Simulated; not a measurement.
## CH9ClSi2: geometry relaxation (part 1 of 2)

The run: geometry relaxation of CH9ClSi2. Method and program: RKS PBE0-D4/def2-SVP.

The input holds or restrains some coordinates. Figures and captions count atoms from 1; the log counts them from 0 in places.

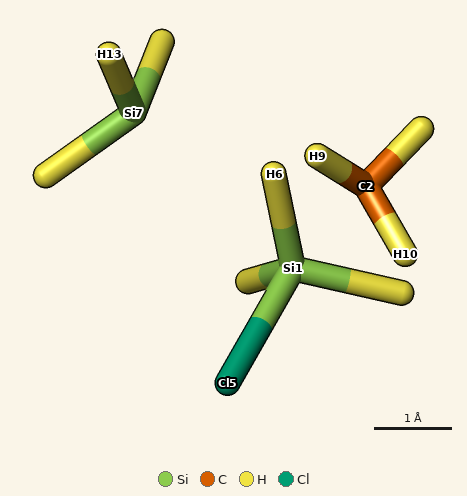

**Figure 1.** The structure as given in the input (stick view, seen at a tilt; atoms are numbered from 1 in the order of the input).

**Key numbers**

```tsv
quantity	value
outcome	converged under the restraints of the input
total energy	−29437.4469 eV
mean-field energy	−29437.1780 eV
dispersion energy	−0.2689 eV
SCF solution under orbital rotations	stable
largest force (length of the vector) at the end, held atoms and coordinates included	1.883 eV/Å
dipole moment	1.27 D
hardware	8 threads of Intel Xeon, 31 GiB of memory available, shared host
wall time	32 s (CPU time 3.1 min)
peak memory	0.28 GiB
```

**Input**
```yaml
crystal:
  periodic: [false, false, false]
  atoms:
    - {symbol: Si, position_ang: [-1.104200, -0.072700, 0.675000]}
    - {symbol: C, position_ang: [0.658600, 1.645900, 0.549700]}
    - {symbol: H, position_ang: [-1.766300, -1.389200, 0.833000]}
    - {symbol: H, position_ang: [-1.298500, 0.521300, 1.999900]}
    - {symbol: Cl, position_ang: [-2.278900, 0.879500, -0.666800]}
    - {symbol: H, position_ang: [0.298500, 0.111500, 0.071400]}
    - {symbol: Si, position_ang: [0.584800, -1.618500, -1.109000]}
    - {symbol: H, position_ang: [1.350800, 1.485200, 1.365700]}
    - {symbol: H, position_ang: [1.195400, 1.840000, -0.372300]}
    - {symbol: H, position_ang: [0.007000, 2.480600, 0.767600]}
    - {symbol: H, position_ang: [1.164500, -2.616600, -0.214300]}
    - {symbol: H, position_ang: [-0.450000, -2.209000, -1.946400]}
    - {symbol: H, position_ang: [1.638400, -1.058000, -1.953500]}
basis:
  gaussian: {orbitals: def2-SVP}
hamiltonian: {xc: pbe0, dispersion: d4}
relax: {f_tol: 0.04, max_steps: 150, escape_saddle: false, constraints: [{distance: [0, 6]}, {distance: [1, 5]}, {distance: [0, 1]}, {distance: [5, 6]}]}
```

Launch command:
```bash
dft run in.yaml --threads 8 --pin off --events-out ev --progress --plain --max-ram 19148MiB
```

**What the program printed**
```
Functional definition: PBE0
  name "PBE0"
  cite "Adamo & Barone, J. Chem. Phys. 110, 6158 (1999) doi:10.1063/1.478522"
  cite "Perdew, Burke & Ernzerhof, Phys. Rev. Lett. 77, 3865 (1996) doi:10.1103/PhysRevLett.77.3865"
  parent pbe
  parameter a = 0.25
  parameter kappa = 0.804
  parameter beta = 0.06672455060314922
  exchange = (1 - a)*pbe_x(kappa = kappa, mu = beta*pi^2/3) + a*exact_x
  correlation = pbe_c(beta = beta)
1180 factors; integrals over basis functions are off by at most 4.6e-4 eV
mean field evaluation 1: about -29430.6648 eV, gradient 4.6e1 eV
mean field evaluation 2: about -29419.2571 eV, gradient 6.8e1 eV
mean field evaluation 4: about -29436.4927 eV, gradient 4.9e0 eV
mean field evaluation 8: about -29436.5939 eV, gradient 1.1e-1 eV
mean field -29436.59398292 eV, -1081.7748760322 hartree, gradient 7.0e-5 eV, S^2 0.000000; 0 other end points of the search recorded, 0 dependent functions left out
the calculation of the forces begins
reference -29436.59401299 eV, -1081.7748771372 hartree; 30, 30 occupied and 83, 83 virtual orbitals, 1180 factors
relax step   1: F+E_penalty+E_count = -29436.87507934 eV  Δ(F+E_penalty+E_count) = +0.000e0 eV  max|allowed force component| = 8.454e-1 eV/Å  Δτ_max = 0.0000 Å  (25 SCF iters, accepted)
  distance Si 0 - Si 6 held at 2.902563 Å   reaction = +1.5018e-1 eV/Å
  distance C 1 - H 5 held at 1.647066 Å   reaction = +1.8531e0 eV/Å
  distance Si 0 - C 1 held at 2.465106 Å   reaction = -2.3212e-1 eV/Å
  distance H 5 - Si 6 held at 2.113815 Å   reaction = +1.3213e0 eV/Å
these checks for a lower state are left out or cut short: starts, cluster_reference, orbital_swaps, neighbouring_geometries, increment
1180 factors; integrals over basis functions are off by at most 5.8e-4 eV
mean field evaluation 16: about -29436.5469 eV, gradient 9.0e0 eV
mean field -29436.74084867 eV, -1081.7802732491 hartree, gradient 2.3e-5 eV, S^2 0.000000; 0 other end points of the search recorded, 0 dependent functions left out
[... from here on the field's lines of each further geometry are left out, up to the last ...]
relax step   2: F+E_penalty+E_count = -29437.01946486 eV  Δ(F+E_penalty+E_count) = -1.444e-1 eV  max|allowed force component| = 7.039e-1 eV/Å  Δτ_max = 0.1922 Å  (29 SCF iters, accepted)
relax step   3: F+E_penalty+E_count = -29437.08502007 eV  Δ(F+E_penalty+E_count) = -6.556e-2 eV  max|allowed force component| = 4.484e-1 eV/Å  Δτ_max = 0.1758 Å  (29 SCF iters, accepted)
relax step   4: F+E_penalty+E_count = -29437.11999351 eV  Δ(F+E_penalty+E_count) = -3.497e-2 eV  max|allowed force component| = 2.001e-1 eV/Å  Δτ_max = 0.0990 Å  (26 SCF iters, accepted)
relax step   5: F+E_penalty+E_count = -29437.15142931 eV  Δ(F+E_penalty+E_count) = -3.144e-2 eV  max|allowed force component| = 3.019e-1 eV/Å  Δτ_max = 0.1949 Å  (28 SCF iters, accepted)
relax step   6: F+E_penalty+E_count = -29437.16526108 eV  Δ(F+E_penalty+E_count) = -1.383e-2 eV  max|allowed force component| = 4.185e-1 eV/Å  Δτ_max = 0.1460 Å  (29 SCF iters, accepted)
relax step   7: F+E_penalty+E_count = -29437.18784622 eV  Δ(F+E_penalty+E_count) = -2.259e-2 eV  max|allowed force component| = 3.608e-1 eV/Å  Δτ_max = 0.0980 Å  (26 SCF iters, accepted)
relax step   8: F+E_penalty+E_count = -29437.20070026 eV  Δ(F+E_penalty+E_count) = -1.285e-2 eV  max|allowed force component| = 3.497e-1 eV/Å  Δτ_max = 0.1255 Å  (26 SCF iters, accepted)
relax step   9: F+E_penalty+E_count = -29437.21281442 eV  Δ(F+E_penalty+E_count) = -1.211e-2 eV  max|allowed force component| = 1.865e-1 eV/Å  Δτ_max = 0.0532 Å  (26 SCF iters, accepted)
relax step  10: F+E_penalty+E_count = -29437.21763882 eV  Δ(F+E_penalty+E_count) = -4.824e-3 eV  max|allowed force component| = 1.760e-1 eV/Å  Δτ_max = 0.2000 Å  (28 SCF iters, accepted)
relax step  11: F+E_penalty+E_count = -29437.21192608 eV  Δ(F+E_penalty+E_count) = +5.713e-3 eV  max|allowed force component| = 1.816e-1 eV/Å  Δτ_max = 0.1944 Å  (28 SCF iters, rejected (line search))
relax step  12: F+E_penalty+E_count = -29437.22874800 eV  Δ(F+E_penalty+E_count) = -1.111e-2 eV  max|allowed force component| = 1.075e-1 eV/Å  Δτ_max = 0.0948 Å  (26 SCF iters, accepted)
relax step  13: F+E_penalty+E_count = -29437.23083464 eV  Δ(F+E_penalty+E_count) = -2.087e-3 eV  max|allowed force component| = 1.140e-1 eV/Å  Δτ_max = 0.0765 Å  (26 SCF iters, accepted)
relax step  14: F+E_penalty+E_count = -29437.23355728 eV  Δ(F+E_penalty+E_count) = -2.723e-3 eV  max|allowed force component| = 9.247e-2 eV/Å  Δτ_max = 0.0442 Å  (24 SCF iters, accepted)
relax step  15: F+E_penalty+E_count = -29437.23696473 eV  Δ(F+E_penalty+E_count) = -3.407e-3 eV  max|allowed force component| = 6.955e-2 eV/Å  Δτ_max = 0.1068 Å  (26 SCF iters, accepted)
relax step  16: F+E_penalty+E_count = -29437.23949197 eV  Δ(F+E_penalty+E_count) = -2.527e-3 eV  max|allowed force component| = 1.173e-1 eV/Å  Δτ_max = 0.0938 Å  (26 SCF iters, accepted)
relax step  17: F+E_penalty+E_count = -29437.24243763 eV  Δ(F+E_penalty+E_count) = -2.946e-3 eV  max|allowed force component| = 1.937e-1 eV/Å  Δτ_max = 0.0763 Å  (26 SCF iters, accepted)
relax step  18: F+E_penalty+E_count = -29437.24855425 eV  Δ(F+E_penalty+E_count) = -6.117e-3 eV  max|allowed force component| = 2.659e-1 eV/Å  Δτ_max = 0.0937 Å  (26 SCF iters, accepted)
relax step  19: F+E_penalty+E_count = -29437.25893147 eV  Δ(F+E_penalty+E_count) = -1.038e-2 eV  max|allowed force component| = 3.304e-1 eV/Å  Δτ_max = 0.1976 Å  (28 SCF iters, accepted)
relax step  20: F+E_penalty+E_count = -29437.27237255 eV  Δ(F+E_penalty+E_count) = -1.344e-2 eV  max|allowed force component| = 3.927e-1 eV/Å  Δτ_max = 0.1956 Å  (29 SCF iters, accepted)
relax step  21: F+E_penalty+E_count = -29437.30594878 eV  Δ(F+E_penalty+E_count) = -3.358e-2 eV  max|allowed force component| = 4.152e-1 eV/Å  Δτ_max = 0.1942 Å  (28 SCF iters, accepted)
relax step  22: F+E_penalty+E_count = -29437.38063284 eV  Δ(F+E_penalty+E_count) = -7.468e-2 eV  max|allowed force component| = 1.772e-1 eV/Å  Δτ_max = 0.2000 Å  (29 SCF iters, accepted)
relax step  23: F+E_penalty+E_count = -29437.40673217 eV  Δ(F+E_penalty+E_count) = -2.610e-2 eV  max|allowed force component| = 1.340e-1 eV/Å  Δτ_max = 0.2000 Å  (28 SCF iters, accepted)
relax step  24: F+E_penalty+E_count = -29437.42347112 eV  Δ(F+E_penalty+E_count) = -1.674e-2 eV  max|allowed force component| = 2.187e-1 eV/Å  Δτ_max = 0.1945 Å  (28 SCF iters, accepted)
relax step  25: F+E_penalty+E_count = -29437.43898763 eV  Δ(F+E_penalty+E_count) = -1.552e-2 eV  max|allowed force component| = 4.257e-2 eV/Å  Δτ_max = 0.1253 Å  (25 SCF iters, accepted)
relax step  26: F+E_penalty+E_count = -29437.44231887 eV  Δ(F+E_penalty+E_count) = -3.331e-3 eV  max|allowed force component| = 1.963e-2 eV/Å  Δτ_max = 0.0862 Å  (25 SCF iters, accepted)
relax step  27: F+E_penalty+E_count = -29437.43676300 eV  Δ(F+E_penalty+E_count) = +5.556e-3 eV  max|allowed force component| = 3.168e-1 eV/Å  Δτ_max = 0.1957 Å  (27 SCF iters, rejected (line search))
relax step  28: F+E_penalty+E_count = -29437.44432146 eV  Δ(F+E_penalty+E_count) = -2.003e-3 eV  max|allowed force component| = 5.878e-2 eV/Å  Δτ_max = 0.0949 Å  (24 SCF iters, accepted)
relax step  29: F+E_penalty+E_count = -29437.44314921 eV  Δ(F+E_penalty+E_count) = +1.172e-3 eV  max|allowed force component| = 1.183e-1 eV/Å  Δτ_max = 0.0832 Å  (25 SCF iters, rejected (line search))
relax step  30: F+E_penalty+E_count = -29437.44528412 eV  Δ(F+E_penalty+E_count) = -9.627e-4 eV  max|allowed force component| = 5.233e-2 eV/Å  Δτ_max = 0.0406 Å  (25 SCF iters, accepted)
relax step  31: F+E_penalty+E_count = -29437.44603738 eV  Δ(F+E_penalty+E_count) = -7.533e-4 eV  max|allowed force component| = 4.032e-2 eV/Å  Δτ_max = 0.0489 Å  (25 SCF iters, accepted)
relax step  32: F+E_penalty+E_count = -29437.44643233 eV  Δ(F+E_penalty+E_count) = -3.949e-4 eV  max|allowed force component| = 6.954e-2 eV/Å  Δτ_max = 0.0731 Å  (24 SCF iters, accepted)
relax step  33: F+E_penalty+E_count = -29437.44677598 eV  Δ(F+E_penalty+E_count) = -3.437e-4 eV  max|allowed force component| = 5.107e-2 eV/Å  Δτ_max = 0.0052 Å  (23 SCF iters, accepted)
the calculation of the forces begins
reference -29437.17796071 eV, -1081.7963368204 hartree; 30, 30 occupied and 83, 83 virtual orbitals, 1180 factors
relax step  34: F+E_penalty+E_count = -29437.44685479 eV  Δ(F+E_penalty+E_count) = -7.881e-5 eV  max|allowed force component| = 3.823e-2 eV/Å  Δτ_max = 0.0263 Å  (26 SCF iters, accepted)
  distance Si 0 - Si 6 held at 2.902563 Å   reaction = +3.8626e-2 eV/Å
  distance C 1 - H 5 held at 1.647066 Å   reaction = -7.4830e-2 eV/Å
  distance Si 0 - C 1 held at 2.465106 Å   reaction = +1.9011e0 eV/Å
  distance H 5 - Si 6 held at 2.113815 Å   reaction = +1.1294e0 eV/Å
1180 factors; integrals over basis functions are off by at most 7.3e-4 eV
mean field evaluation 224: about -29437.1779 eV, gradient 2.0e-5 eV
```

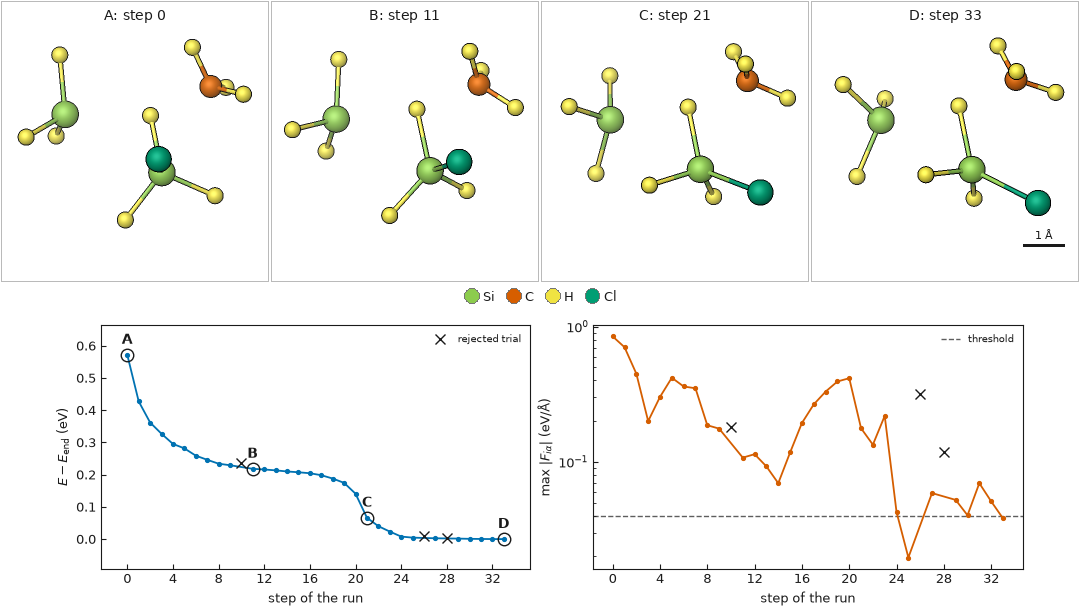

**Figure 2.** Frames of the restrained relaxation (ball-and-stick view, seen at a tilt) above the curves, on which the letters mark them (the first geometry is step 0 here and step 1 in the log).
